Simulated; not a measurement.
**Single-point calculation of CH₅LiSi**

- system: CH₅LiSi
- method: RKS PBE0-D4/def2-TZVPP

The geometry comes from this level: PBE0-D4/def2-TZVP.

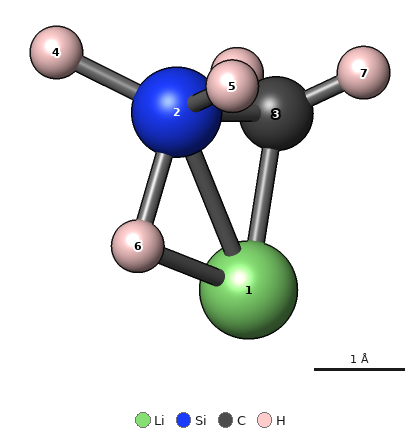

Fig. 1: The structure as given in the input (ball-and-stick view, seen at a tilt; atoms are numbered from 1 in the order of the input). Sticks mark near contacts.

Input file:
```yaml
crystal:
  periodic: [false, false, false]
  atoms:
    - {symbol: Li, position_ang: [-1.957549, 0.487378, 1.113975]}
    - {symbol: Si, position_ang: [-0.484715, 0.492207, -0.882720]}
    - {symbol: C, position_ang: [-0.241169, -0.417928, 0.663387]}
    - {symbol: H, position_ang: [-0.676968, -0.220612, -2.181773]}
    - {symbol: H, position_ang: [0.392795, 1.676694, -1.113373]}
    - {symbol: H, position_ang: [-1.880113, 1.182237, -0.729543]}
    - {symbol: H, position_ang: [0.694757, -0.175672, 1.168388]}
    - {symbol: H, position_ang: [-0.328096, -1.502181, 0.557124]}
basis:
  gaussian: {orbitals: def2-TZVPP}
hamiltonian: {xc: pbe0, dispersion: d4}
output: {orbitals: {seedname: orbitals}}
```

Hardware: 2 threads of Arm Neoverse V2, 23 GiB of memory available, shared host.

Command:
```bash
dft run in.yaml --threads 2 --pin off --events-out ev --progress --plain --max-ram 4352MiB
```

Output:
```
Functional definition: PBE0
  name "PBE0"
  cite "Adamo & Barone, J. Chem. Phys. 110, 6158 (1999) doi:10.1063/1.478522"
  cite "Perdew, Burke & Ernzerhof, Phys. Rev. Lett. 77, 3865 (1996) doi:10.1103/PhysRevLett.77.3865"
  parent pbe
  parameter a = 0.25
  parameter kappa = 0.804
  parameter beta = 0.06672455060314922
  exchange = (1 - a)*pbe_x(kappa = kappa, mu = beta*pi^2/3) + a*exact_x
  correlation = pbe_c(beta = beta)
911 factors; their error is unknown
mean field evaluation 1: about -9186.6897 eV, gradient 6.1e1 eV
mean field evaluation 2: about -9156.1572 eV, gradient 9.0e1 eV
mean field evaluation 4: about -9195.4725 eV, gradient 5.5e0 eV
mean field evaluation 8: about -9195.5706 eV, gradient 2.3e-1 eV
mean field -9195.57072597 eV, -337.9309911977 hartree, gradient 7.4e-5 eV, S^2 0.000000; 0 other end points of the search recorded, 0 dependent functions left out
reference -9195.57076764 eV, -337.9309927291 hartree; 14, 14 occupied and 148, 148 virtual orbitals, 911 factors
Total energy: -9195.67849955 eV, -337.9349518037 hartree
```

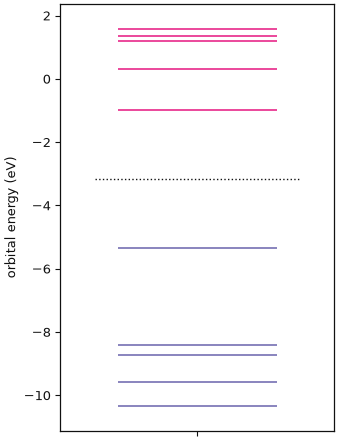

Fig. 2: Orbital energies near the frontier; the dotted line parts filled from empty levels, and levels within 0.02 eV of each other stand side by side. Highest filled −5.34 eV, lowest empty −0.98 eV, 4.36 eV apart.

Key numbers:

| quantity | value |
| --- | --- |
| outcome | converged |
| total energy | −9195.6785 eV |
| mean-field energy | −9195.5708 eV |
| dispersion energy | −0.1077 eV |
| SCF solution under orbital rotations | stable |
| HOMO | −5.34 eV |
| LUMO | −0.98 eV |
| wall time | 1.4 s (CPU time 2.7 s) |
| peak memory | 0.28 GiB |
